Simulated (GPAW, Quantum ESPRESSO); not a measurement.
The O K edge of atom 5 in Al2O3 (Corundum, R-3c), with 2 Al at 1.85 Å and 2 Al at 1.97 Å (4-fold, site symmetry 2), was computed in 2 ways: full core hole (charged cell) and no core hole. Program and functional: Quantum ESPRESSO XSpectra, PBE, Lorentzian half width 0.3 eV up to 4 eV, rising linearly to 2.5 eV at 25 eV; cells of 10 atoms.

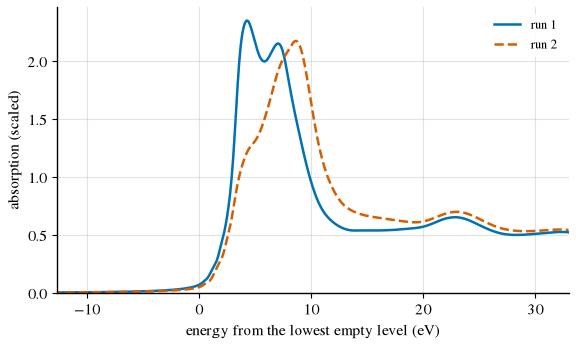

Each run is counted from its own lowest empty level or Fermi level and scaled to a mean of 1 over its first 20 eV. (XSpectra's own axis starts at xe0, in the gap; it has been shifted.)

Q: Which run is which?

Run 1: full core hole (charged cell) (area from −2 to 6 eV 7.3, main maxima 4.2 eV (2.35), 7.0 eV (2.15) and 22.8 eV (0.66)). Run 2: no core hole (area from −2 to 6 eV 4.4, main maxima 8.7 eV (2.18) and 22.9 eV (0.70)). With each curve scaled to its own mean, the area from −2 to 6 eV with the hole is 7.3 against 4.4, and the centre of weight from −1 to 20 eV moves by -1.1 eV: the hole pulls the absorber's empty states down.

Wall times in the study that this comes from, which may hold more runs than are used here (PBE, Al2O3, 10 atoms, cutoff 50 Ry), on shared hosts:

| program | run | k-mesh | core hole | hardware | wall time |
| --- | --- | --- | --- | --- | --- |
| Quantum ESPRESSO's pw.x | SCF | 7×7×7 | – | 4 MPI ranks of Intel Xeon Platinum 8259CL at 2.50GHz (Skylake/Cascade Lake) | 2.1 min |
| Quantum ESPRESSO's xspectra.x | a stored spectrum broadened anew | 6×6×6 | – | 1 thread of Intel Xeon Platinum 8259CL at 2.50GHz (Skylake/Cascade Lake) | 11 s |
| Quantum ESPRESSO's pw.x | SCF | 5×5×5 | FCH | 4 MPI ranks of Intel Xeon Platinum 8259CL at 2.50GHz (Skylake/Cascade Lake) | 96 s |
| Quantum ESPRESSO's xspectra.x | a stored spectrum broadened anew | 7×7×7 | FCH | 1 thread of Intel Xeon Platinum 8259CL at 2.50GHz (Skylake/Cascade Lake) | 18 s |

Each time is that of one step. Some steps read the files of earlier runs, which need not all be listed here.

[Hosts, paths, dates, database ids (printed as entryN), source tags and the programs' standing remarks are cut or masked in the printed files.]

[Lists of maxima count a maximum above −3 eV only where it reaches 4 % of the highest in the window and stands out from its surroundings by 2 % of it (1.5 % where it reaches 55 %); shoulders and weaker maxima are passed over, and of the rest the first, up to two pre-edge ones and the few strongest are named.]

[This study's Quantum ESPRESSO runs used version 7.5.]
